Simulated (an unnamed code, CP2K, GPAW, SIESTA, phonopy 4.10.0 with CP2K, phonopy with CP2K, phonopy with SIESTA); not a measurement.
# GaN (P6_3mc): zone-centre modes from displaced atoms, part 2 of 4

Wanted: relaxed cell and Γ modes of GaN (P6_3mc), from more than one program.

unnamed code; DFT PBE, scalar-relativistic, plane waves, PAW (first level; the others are named where they enter).

So far. Step 2 (A probe with smearing): A gap of 2.0 eV opens on this mesh, so the crystal is taken as an insulator; the start stands at 7.3 GPa. Step 4 (Tight relaxation): The pressure is down to 0.001 GPa, small enough for phonons.

The database entry behind the starting cell differs from later determinations by our own check (about 0.3 % short, ideal inner coordinate), so it need not match the best structure at ambient conditions.

## (5) Reference phonons by linear response

Linear response needs no supercell and no finite shift, so it serves as the reference. The response to a field is asked too, for the Born charges and infrared strengths.

input.yaml reads:

```yaml
crystal:
  lattice:
    - [3.218372839, 0.0, 0.0]
    - [-1.6091864195, 2.7871926375, 0.0]
    - [0.0, 0.0, 5.2431525377]
  atoms:
    - { symbol: Ga, position: [0.3333333333, 0.6666666667, -0.0008644883] }
    - { symbol: Ga, position: [0.6666666667, 0.3333333333, 0.4991355117] }
    - { symbol: "N", position: [0.3333333333, 0.6666666667, 0.3758644883] }
    - { symbol: "N", position: [0.6666666667, 0.3333333333, 0.8758644883] }
kpoints:
  mp_grid: { grid: [9, 9, 6] }
hamiltonian:
  xc: pbe
scf:
  occupations: { method: fixed }
output:
  eigenvalues: true
phonons:
  method: dfpt
  dielectric: true
  rigid_motions: translations
```

Started as:

```sh
> dft run input.yaml --threads 4 --pin off --max-ram 9216MiB --backend cpu --events-out ev --progress --plain --runs-dir out
```

Numbers of over 12 decimals in the logs are rounded to 6 here.

Output:

```text
[...]
Crystal: 4 atoms, lattice volume = 47.032 Å³
Basis set: ecut = 420 eV, 941 PW (Γ), exchange–correlation on 48×48×72 points (8 copies of the dense FFT grid, shifted against one another)
Bands: 22, of which v1, the nominal top of the filled ones, is band 18 counted from 1 (17 counted from 0)
Symmetry: 12 space group operations
k-points: 140 of 486 (irreducible under 2 space group operations, time reversal used)
[...]
SCF iter   1: F=—  HF=-8335.836650 eV  |F-HF|=—  |Δ(HF+E_count)|=         —  Δρ=8.74e-4  dr2=2.46e-4  ethr=1.77e-3  ⟨swp⟩=4.0  Hψ=10727  notcnv=0  defer=105
[...]
SCF iter   8: F=-8335.837356 eV  HF=-8335.837356 eV  |F-HF|=1.82e-11  |Δ(HF+E_count)|=  5.31e-10  Δρ=2.00e-7  dr2=1.92e-11  ethr=1.00e-12  ⟨swp⟩=5.6  Hψ=18808  notcnv=0
SCF 1 converged in 8 iterations: F = -8335.837356 eV  dr2 = 1.92e-11
[...]
NSCF: frozen V_eff on 4 k-points
DFPT response loops at Γ: preconditioner auto → Resta (q_TF=auto, 2.609 Å⁻¹)  ε∞=5.9 (no band partly filled); β = 1.00, the filter's whole step (`scf.mixing.beta` (0.50) is not read by the response loops at its default; to damp them type it under 1.00, their step now; it binds the ground state too); Broyden in place of MSR1
── the response to a field inside a basis, on 14×14×8 k-points: an SCF that follows is theirs, and a resumed run solves both again ──
Bands: 19, of which v1, the nominal top of the filled ones, is band 18 counted from 1 (17 counted from 0)
k-points: 224 of 1568 (irreducible under 4 space group operations, time reversal used)
[...]
Eigensolver: Dense (224 Hₖ)
SCF iter   1: F=—  HF=-8335.836171 eV  |F-HF|=—  |Δ(HF+E_count)|=         —  Δρ=4.80e-4  dr2=2.78e-5  ethr=1.00e-1
[...]
SCF iter   5: F=-8335.836188 eV  HF=-8335.836188 eV  |F-HF|=2.49e-9  |Δ(HF+E_count)|=   1.50e-7  Δρ=4.30e-6  dr2=5.94e-9  ethr=1.05e-10
SCF 1 converged in 5 iterations: F = -8335.836188 eV  dr2 = 5.94e-9
[...]
WARN: field response: ε∞ stands inside a basis, on 14×14×8 points; the force constants stand on the 9×9×6 k-mesh, whose period is 10.80 times the interband length at k = (0.0000, 0.0000, 0.0000), direct gap 1.710 eV, under 14: take them and everything formed from them as unconverged, and compare with a denser kpoints.mp_grid
SCF converged after 8 iterations
Free energy (F): -8335.837356 eV
[...]
Internal energy: -8335.837356 eV  (E = F + TS)
E sigma→0 (E₀):  -8335.837356 eV
Fermi energy:    9.261120 eV
[...]
--- Band table (eV; the first three rows and the last of 140) ---
  k-point 0: bands = [... 14 lower, 8.2655, 9.2249, 9.2611, 9.2611, 10.9715, 13.3284, 18.2817, 18.9971]
  k-point 1: bands = [... 14 lower, 8.3291, 8.3976, 9.1916, 9.1916, 11.6778, 13.3825, 18.0914, 19.0313]
  k-point 2: bands = [... 14 lower, 8.5049, 8.5049, 9.0033, 9.0033, 12.6723, 13.4691, 17.6991, 18.1316]
  k-point 139: bands = [... 14 lower, 6.4321, 6.4321, 7.5744, 7.5744, 14.8741, 14.8741, 17.0422, 17.0422]
--- Phonons (Γ-DFPT): 4 representative perturbations + reference, on 140 of 486 k-points (Σ response iterations 14) ---
  k mesh reduced under 2 symmetry operations, with k and −k counted as one. Each operation leaves every solved perturbation unchanged. A smaller set is not considered because the run solves the response to a homogeneous field
  ASR residual: 4.832e-5 → 0.000e0 eV/Å²; symmetrization residual: 1.818e-5 eV/Å²
  ASR residual per site (eV/Å²): 4.83e-5 4.83e-5 4.57e-5 4.57e-5
  Γ frequencies (cm⁻¹): 0.00 0.00 0.00 136.22 136.22 319.14 501.09 524.20 524.20 531.72 531.72 656.22
  ε∞ (high-frequency dielectric tensor):
        5.953696     0.000000    -0.000000
        0.000000     5.953696     0.000000
        0.000000     0.000000     6.140079
  ε⁰ (static dielectric tensor: ions relaxed, cell fixed):
       10.493593    -0.000000    -0.000000
       -0.000000    10.493593     0.000000
       -0.000000     0.000000    11.663622
  ε⁰ − ε∞ (ionic part):
        4.539898    -0.000000    -0.000000
       -0.000000     4.539898     0.000000
       -0.000000     0.000000     5.523543
  softest optical mode at Γ: 136.22 cm⁻¹; the repairs (sum rule, projections) moved no ω² at Γ by more than (2.26 cm⁻¹)²
  Born effective charges Z* (e; rows j = field, columns β = displacement):
    site 0:
         2.63703    0.00000    0.00000
        -0.00000    2.63703    0.00000
         0.00000   -0.00000    2.78048
    site 1:
         2.63703    0.00000    0.00000
         0.00000    2.63703    0.00000
         0.00000   -0.00000    2.78048
    site 2:
        -2.63703   -0.00000   -0.00000
        -0.00000   -2.63703   -0.00000
        -0.00000    0.00000   -2.78048
    site 3:
        -2.63703   -0.00000   -0.00000
        -0.00000   -2.63703   -0.00000
        -0.00000    0.00000   -2.78048
  Z* charge neutrality: 2.680e-3 e pre-enforcement
  solved inside a basis spanned on kpoints, on 14×14×8 k-points, its susceptibility summed on 18×18×10: ε∞ is read to err by 2.5e-2, Z* by 1.8e-2 e (field_mesh: kpoints solves on kpoints); Z* is corrected for what the basis lacks
  optical modes at Γ without the LO–TO term, one row a degenerate level:
      ω (cm⁻¹)  modes    IR ((D/Å)²/amu)
        136.22      2             0.0000
        319.14      1             0.0000
        501.09      1            30.5838
        524.20      2            55.0190
        531.72      2             0.0000
        656.22      1             0.0000
  optical modes at Γ + LO–TO along q̂ = [1.0000, 0.0000, 0.0000]:
      ω (cm⁻¹)  modes    IR ((D/Å)²/amu)
        136.22      2             0.0000
        319.14      1             0.0000
        501.09      1            30.5838
        524.20      1            27.5095
        531.72      2             0.0000
        656.22      1             0.0000
        695.94      1            27.5095
  optical modes at Γ + LO–TO along q̂ = [0.0000, 1.0000, 0.0000]:
      ω (cm⁻¹)  modes    IR ((D/Å)²/amu)
        136.22      2             0.0000
        319.14      1             0.0000
        501.09      1            30.5838
        524.20      1            27.5095
        531.72      2             0.0000
        656.22      1             0.0000
        695.94      1            27.5095
  optical modes at Γ + LO–TO along q̂ = [0.0000, 0.0000, 1.0000]:
      ω (cm⁻¹)  modes    IR ((D/Å)²/amu)
        136.22      2             0.0000
        319.14      1             0.0000
        524.20      2            55.0190
        531.72      2             0.0000
        656.22      1             0.0000
        690.64      1            30.5838
```

Elapsed: 38 s, on 4 threads of Intel Xeon Platinum 8488C (Sapphire Rapids), shared host; peak memory 1.5 GiB; 2.3 min of CPU time.

Numbers from this step:

- sum-rule residual before enforcement: 4.83e-5 eV/Å²
- miss of the charge sum rule: 0.002680 e
- estimated error of the dielectric tensor: 0.02461
- estimated error of the Born charges: 0.01810 e
- highest optical zone-centre mode (no LO-TO term): 656.2 cm⁻¹
- lowest optical zone-centre mode: 136.2 cm⁻¹
- mean high-frequency dielectric constant: 6.016
- largest Born charge in size (third of the trace): 2.685 e
- mean static dielectric constant: 10.88
- highest mode moved by the LO-TO term: 695.9 cm⁻¹

No LO-TO term; unit eigenvectors of the mass-weighted matrix. Modes at Γ, with each element's share of the kinetic energy:

```tsv
mode	frequency (cm⁻¹)	Ga %	N %
1	0.0	83	17
2	0.0	83	17
3	0.0	83	17
4	136.2	89	11
5	136.2	89	11
6	319.1	100	0
7	501.1	17	83
8	524.2	17	83
9	524.2	17	83
10	531.7	11	89
11	531.7	11	89
12	656.2	0	100
```

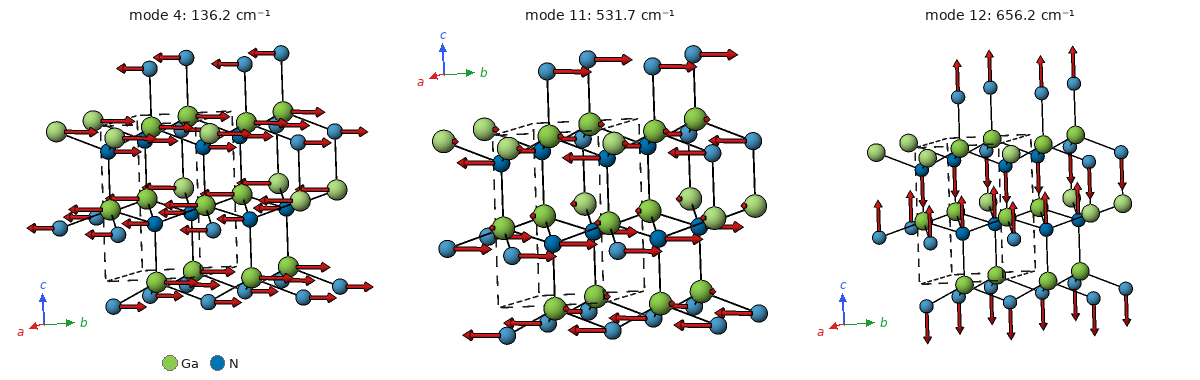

Displacement patterns of modes 4, 11 and 12 at Γ; arrows are exaggerated. 2×2×1 cells are drawn. Some periodic images of atoms are drawn too.

Transverse modes. Infrared lines, with heights relative to the strongest:

```tsv
position (cm⁻¹)	label	IR intensity ((D/Å)²/amu), degenerate modes summed, relative
136	E2	0.0
319	B1	0.0
501	A1	56
524	E1	100
532	E2	0.0
656	B1	0.0
```

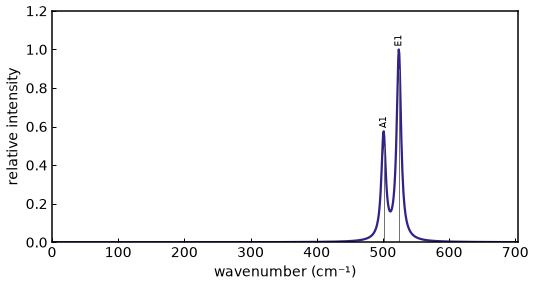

The infrared spectrum, broadened with Lorentzians of width 8 cm⁻¹; bars mark the lines.

The lowest optical mode at Γ lies at 136 cm⁻¹.

## (6) Relaxing the atoms, GPAW PBE dzp

The cell is kept, and the atoms are brought to rest at this level, so that the force constants belong to its own geometry. Atomic orbitals (dzp) on a grid make a smaller and less complete basis than plane waves.

This step: DFT PBE, scalar-relativistic, numerical atomic orbitals (dzp), GPAW PAW setups (GPAW 26.7.0).

relax.py reads:

```python
import os
import numpy as np
from ase.io import read, write
from gpaw import GPAW, FermiDirac
from ase.constraints import FixSymmetry
from ase.optimize import BFGS

def calculator(label):
    return GPAW(mode='lcao', basis='dzp', h=0.14, xc='PBE', kpts={'size': (9, 9, 6), 'gamma': True},
                occupations=FermiDirac(0.01), convergence={'density': 1e-7}, maxiter=200, txt=label + '.txt')

atoms = read('POSCAR')
atoms.set_constraint(FixSymmetry(atoms, symprec=1e-3))
atoms.calc = calculator('relax')
opt = BFGS(atoms, trajectory='relax.traj')
if not opt.run(fmax=0.002, steps=80):
    raise RuntimeError('relaxation not converged')
print('cell', atoms.cell.cellpar().round(4), 'volume per atom', round(atoms.get_volume() / len(atoms), 4))
```

POSCAR reads:

```
Ga N 
 1.0000000000000000
     3.2183728390198172   -0.0000000000288673    0.0000000000000000
    -1.6091864194849090    2.7871926374554410   -0.0000000000000000
     0.0000000000000000    0.0000000000000000    5.2431525377207340
 Ga  N  
   2   2
Direct
  0.3333333333333333  0.6666666666666665 -0.0008644883178010
  0.6666666666666666  0.3333333333333334  0.4991355116821989
  0.3333333333333333  0.6666666666666665  0.3758644883178011
  0.6666666666666666  0.3333333333333334  0.8758644883178011
```

Started as:

```sh
> mpirun -n 4 gpaw python relax.py
```

Output:

```text
[clock times left out]
Step          Energy          fmax
BFGS:    0      -23.120214        0.035031
```

Hardware: 4 MPI ranks.

The run was cut off at its time limit.

The time allotted to this level ran out, so this level gives no phonons.

## (7) Atoms to rest in the given cell, CP2K PBE DZVP-MOLOPT-SR-GTH

The cell is kept, and the atoms are brought to rest at this level, so that the force constants belong to its own geometry. Gaussian orbitals (DZVP-MOLOPT-SR-GTH) carry the states and a plane-wave grid the density; both limit the forces.

This step: DFT PBE, Gaussian and plane waves, DZVP-MOLOPT-SR-GTH basis, GTH pseudopotentials (CP2K 2026.2).

relax.py reads:

```python
import os
import numpy as np
from ase.io import read, write
from ase.units import Rydberg
from ase.calculators.cp2k import CP2K
from ase.constraints import FixSymmetry
from ase.optimize import BFGS

INP = '''&FORCE_EVAL
 &DFT
  &XC
   &XC_FUNCTIONAL PBE
   &END
  &END
  &MGRID
   REL_CUTOFF 60
  &END
  &QS
   EPS_DEFAULT 1E-12
  &END
  &KPOINTS
   SCHEME MONKHORST-PACK 9 9 6
   GAMMA_CENTERED T
  &END
  &SCF
   EPS_SCF 2E-8
   SCF_GUESS ATOMIC
   ADDED_MOS 8
   &DIAGONALIZATION
   &END
   &MIXING
    METHOD BROYDEN_MIXING
    ALPHA 0.2
    NBUFFER 10
   &END
   &SMEAR
    METHOD FERMI_DIRAC
    ELECTRONIC_TEMPERATURE 300
   &END
  &END
 &END
&END'''

def calculator(label):
    return CP2K(command='mpirun -n 4 cp2k.psmp -s', label=label, xc=None, basis_set='DZVP-MOLOPT-SR-GTH', basis_set_file='BASIS_MOLOPT',
                potential_file='GTH_POTENTIALS', pseudo_potential='GTH-PBE', cutoff=1200 * Rydberg, max_scf=200,
                stress_tensor=False, print_level='MEDIUM', inp=INP)

atoms = read('POSCAR')
atoms.set_constraint(FixSymmetry(atoms, symprec=1e-3))
atoms.calc = calculator('relax')
opt = BFGS(atoms, trajectory='relax.traj')
if not opt.run(fmax=0.002, steps=80):
    raise RuntimeError('relaxation not converged')
print('cell', atoms.cell.cellpar().round(4), 'volume per atom', round(atoms.get_volume() / len(atoms), 4))
```

POSCAR is that of step 6.

Started as:

```sh
> python relax.py
```

Output:

```text
[clock times left out]
Step          Energy          fmax
BFGS:    0    -4602.574348        0.007913
BFGS:    1    -4602.574350        0.005829
BFGS:    2    -4602.574353        0.001730
cell [  3.2184   3.2184   5.2432  90.      90.     120.    ] volume per atom 11.7581
```

Hardly anything moved in the relaxation; the energy changed by under 0.2 meV an atom.

The free energy falls by 0.0 meV an atom, and the optimiser's largest gradient ends at 0.002 eV/Å.

## (8) Forces on displaced atoms, CP2K PBE DZVP-MOLOPT-SR-GTH

At the zone centre all cells move alike, so single atoms of the unit cell are moved, by 0.01 Å along the few directions that symmetry leaves unlike.

forces.py reads:

```python
import os
import numpy as np
from ase.io import read, write
from ase.units import Rydberg
from ase.calculators.cp2k import CP2K
from glob import glob

INP = '''&FORCE_EVAL
 &DFT
  &XC
   &XC_FUNCTIONAL PBE
   &END
  &END
  &MGRID
   REL_CUTOFF 60
  &END
  &QS
   EPS_DEFAULT 1E-12
  &END
  &KPOINTS
   SCHEME MONKHORST-PACK 9 9 6
   GAMMA_CENTERED T
  &END
  &SCF
   EPS_SCF 2E-8
   SCF_GUESS ATOMIC
   ADDED_MOS 8
   &DIAGONALIZATION
   &END
   &MIXING
    METHOD BROYDEN_MIXING
    ALPHA 0.2
    NBUFFER 10
   &END
   &SMEAR
    METHOD FERMI_DIRAC
    ELECTRONIC_TEMPERATURE 300
   &END
  &END
 &END
&END'''

def calculator(label):
    return CP2K(command='mpirun -n 4 cp2k.psmp -s', label=label, xc=None, basis_set='DZVP-MOLOPT-SR-GTH', basis_set_file='BASIS_MOLOPT',
                potential_file='GTH_POTENTIALS', pseudo_potential='GTH-PBE', cutoff=1200 * Rydberg, max_scf=200,
                stress_tensor=False, print_level='MEDIUM', inp=INP)

forces = []
for name in sorted(glob('POSCAR-*')):
    atoms = read(name, format='vasp')
    atoms.calc = calculator(name.replace('POSCAR', 'disp'))
    forces.append(atoms.get_forces())
    print(name, 'energy', round(atoms.get_potential_energy(), 6), 'eV  largest force', round(float(abs(forces[-1]).max()), 5), 'eV/A', flush=True)
    atoms.calc.close()
np.save('forces.npy', np.array(forces))
```

POSCAR reads:

```
Ga N 
 1.0000000000000000
     3.2183727978933327    0.0000000000000000    0.0000000000000000
    -1.6091863989466664    2.7871926018244269    0.0000000000000000
     0.0000000000000000    0.0000000000000000    5.2431524999999990
 Ga  N  
   2   2
Direct
  0.3333333333333333  0.6666666666666666 -0.0008241000000000
  0.6666666666666666  0.3333333333333333  0.4991759000000000
  0.3333333333333333  0.6666666666666666  0.3757898000000000
  0.6666666666666666  0.3333333333333333  0.8757898000000000
```

displace.py reads:

```python
import phonopy
from phonopy.interface.calculator import read_crystal_structure, write_supercells_with_displacements

cell, info = read_crystal_structure('POSCAR', interface_mode='vasp')
ph = phonopy.Phonopy(cell, supercell_matrix=[1, 1, 1], primitive_matrix='P')
ph.generate_displacements(distance=0.01)
write_supercells_with_displacements('vasp', ph.supercell, ph.supercells_with_displacements)
ph.save('phonopy_disp.yaml')
print(len(ph.supercells_with_displacements), 'displaced supercells of', len(ph.supercell), 'atoms')
```

Started as:

```sh
> python displace.py
> python forces.py
```

Output:

```text
POSCAR-001 energy -4602.573486 eV  largest force 0.16347 eV/A
POSCAR-002 energy -4602.573514 eV  largest force 0.15856 eV/A
POSCAR-003 energy -4602.573547 eV  largest force 0.14478 eV/A
POSCAR-004 energy -4602.573554 eV  largest force 0.1476 eV/A
```

The job ended (4 MPI ranks).

Worked out from the results:

* net force left over, by displaced cell: 0.00152, 0.00697, 0.00574, 0.00417 eV/Å

The largest force components lie between 0.14 and 0.16 eV/Å.

## (9) From forces to phonons, CP2K PBE DZVP-MOLOPT-SR-GTH

Forces over shifts give the constants, symmetry fills in the rest, and the drift of the forces is removed so that the acoustic modes vanish at Γ.

phonons.py reads:

```python
import numpy as np
import phonopy

ph = phonopy.load('phonopy_disp.yaml', produce_fc=False, is_nac=False)
f = np.load('forces.npy')
ph.forces = f - f.mean(axis=1, keepdims=True)
ph.produce_force_constants()
ph.symmetrize_force_constants()
ph.run_qpoints([[0, 0, 0]])
print('THz', np.round(ph.qpoints.frequencies[0], 3))
ph.set_irreps([0, 0, 0], degeneracy_tolerance=0.05)
ph.show_irreps()
```

Started as:

```sh
> python phonons.py
```

Output:

```text
THz [ 0.     0.     0.     3.948  3.948  9.661 15.337 16.008 16.008 16.3
 16.3   20.021]

-------------------------------
  Irreducible representations
-------------------------------
q-point: [0. 0. 0.]
Point group: 6mm
Point group at q-point: 6mm

Original rotation matrices:

     1         2         3         4         5         6
 --------  --------  --------  --------  --------  --------
  1  0  0   1 -1  0   0 -1  0  -1  0  0  -1  1  0   0  1  0
  0  1  0   1  0  0   1 -1  0   0 -1  0  -1  0  0  -1  1  0
  0  0  1   0  0  1   0  0  1   0  0  1   0  0  1   0  0  1

     7         8         9        10        11        12
 --------  --------  --------  --------  --------  --------
  0  1  0   1  0  0   1 -1  0   0 -1  0  -1  0  0  -1  1  0
  1  0  0   1 -1  0   0 -1  0  -1  0  0  -1  1  0   0  1  0
  0  0  1   0  0  1   0  0  1   0  0  1   0  0  1   0  0  1

Transformation matrix:

 1.000  0.000  0.000
 0.000  1.000  0.000
 0.000  0.000  1.000

Rotation matrices after transformation matrix:

     E        C6        C3        C2        C3        C6
 --------  --------  --------  --------  --------  --------
  1  0  0   1 -1  0   0 -1  0  -1  0  0  -1  1  0   0  1  0
  0  1  0   1  0  0   1 -1  0   0 -1  0  -1  0  0  -1  1  0
  0  0  1   0  0  1   0  0  1   0  0  1   0  0  1   0  0  1

    sgd       sgv       sgd       sgv       sgd       sgv
 --------  --------  --------  --------  --------  --------
  0  1  0   1  0  0   1 -1  0   0 -1  0  -1  0  0  -1  1  0
  1  0  0   1 -1  0   0 -1  0  -1  0  0  -1  1  0   0  1  0
  0  0  1   0  0  1   0  0  1   0  0  1   0  0  1   0  0  1

Character table:

  1 (  -0.000): Not found. Try adjusting tolerance value in IRREPS.
    ( 3,   0.0) ( 2,   0.0) ( 0,   0.0) ( 1, 180.0) ( 0,   0.0) ( 2,   0.0)
    ( 1,   0.0) ( 1,   0.0) ( 1,   0.0) ( 1,   0.0) ( 1,   0.0) ( 1,   0.0)

  4 (   3.948): E2
    ( 2,   0.0) ( 1, 180.0) ( 1, 180.0) ( 2,   0.0) ( 1, 180.0) ( 1, 180.0)
    ( 0,   0.0) ( 0,   0.0) ( 0,   0.0) ( 0,   0.0) ( 0,   0.0) ( 0,   0.0)

  6 (   9.661): B1
    ( 1,   0.0) ( 1, 180.0) ( 1,   0.0) ( 1, 180.0) ( 1,   0.0) ( 1, 180.0)
    ( 1, 180.0) ( 1,   0.0) ( 1, 180.0) ( 1,   0.0) ( 1, 180.0) ( 1,   0.0)

  7 (  15.337): A1
    ( 1,   0.0) ( 1,   0.0) ( 1,   0.0) ( 1,   0.0) ( 1,   0.0) ( 1,   0.0)
    ( 1,   0.0) ( 1,   0.0) ( 1,   0.0) ( 1,   0.0) ( 1,   0.0) ( 1,   0.0)

  8 (  16.008): E1
    ( 2,   0.0) ( 1,   0.0) ( 1, 180.0) ( 2, 180.0) ( 1, 180.0) ( 1,   0.0)
    ( 0,   0.0) ( 0,   0.0) ( 0,   0.0) ( 0,   0.0) ( 0,   0.0) ( 0,   0.0)

 10 (  16.300): E2
    ( 2,   0.0) ( 1, 180.0) ( 1, 180.0) ( 2,   0.0) ( 1, 180.0) ( 1, 180.0)
    ( 0,   0.0) ( 0,   0.0) ( 0,   0.0) ( 0,   0.0) ( 0,   0.0) ( 0,   0.0)

 12 (  20.021): B1
    ( 1,   0.0) ( 1, 180.0) ( 1,   0.0) ( 1, 180.0) ( 1,   0.0) ( 1, 180.0)
    ( 1, 180.0) ( 1,   0.0) ( 1, 180.0) ( 1,   0.0) ( 1, 180.0) ( 1,   0.0)
```

Worked out from the results:

- highest optical zone-centre mode (no LO-TO term): 667.8 cm⁻¹
- lowest optical zone-centre mode: 131.7 cm⁻¹

No LO-TO term; unit eigenvectors of the mass-weighted matrix. Modes at Γ, with each element's share of the kinetic energy:

```tsv
mode	frequency (cm⁻¹)	Ga %	N %
1	0.0	83	17
2	0.0	83	17
3	0.0	83	17
4	131.7	89	11
5	131.7	89	11
6	322.3	100	0
7	511.6	17	83
8	534.0	17	83
9	534.0	17	83
10	543.7	11	89
11	543.7	11	89
12	667.8	0	100
```

The highest optical mode goes from 656 cm⁻¹ in the first level to 668 cm⁻¹ in the same cell.

## (10) The two compared: unnamed-code PBE and CP2K PBE DZVP-MOLOPT-SR-GTH 1200

Modes are matched by rank at each shared wavevector, so modes of unlike symmetry can be paired where their order differs.

Numbers from this step:

```yaml
root_mean_square_difference: 9.27 cm⁻¹
largest_difference: 11.99 cm⁻¹
```

Mode numbers are those of the first run; the acoustic modes at Γ are left out. Frequencies side by side, by row:

```tsv
q (reciprocal lattice)	mode	unnamed-code PBE (cm⁻¹)	CP2K PBE DZVP-MOLOPT-SR-GTH 1200 (cm⁻¹)
0 0 0	4	136.2	131.7
0 0 0	5	136.2	131.7
0 0 0	6	319.1	322.3
0 0 0	7	501.1	511.6
0 0 0	8	524.2	534
0 0 0	9	524.2	534
0 0 0	10	531.7	543.7
0 0 0	11	531.7	543.7
0 0 0	12	656.2	667.8
```

The largest difference on the solved modes is 12.0 cm⁻¹, 1.8 % of the first level's highest frequency, between 532 and 544 cm⁻¹ as paired by rank.

(Continued in part 3 of 4.)

[Host names and launcher messages were left out of these logs when they were recorded.]

[Logs are printed without paths, hosts, clocks, repeated set-up lines and the standing remarks that a program may print on its own settings, such as how far it seeks lower states.]

[Hosts, paths, dates, database ids (printed as entryN), source tags and the programs' standing remarks are cut or masked in the printed files.]
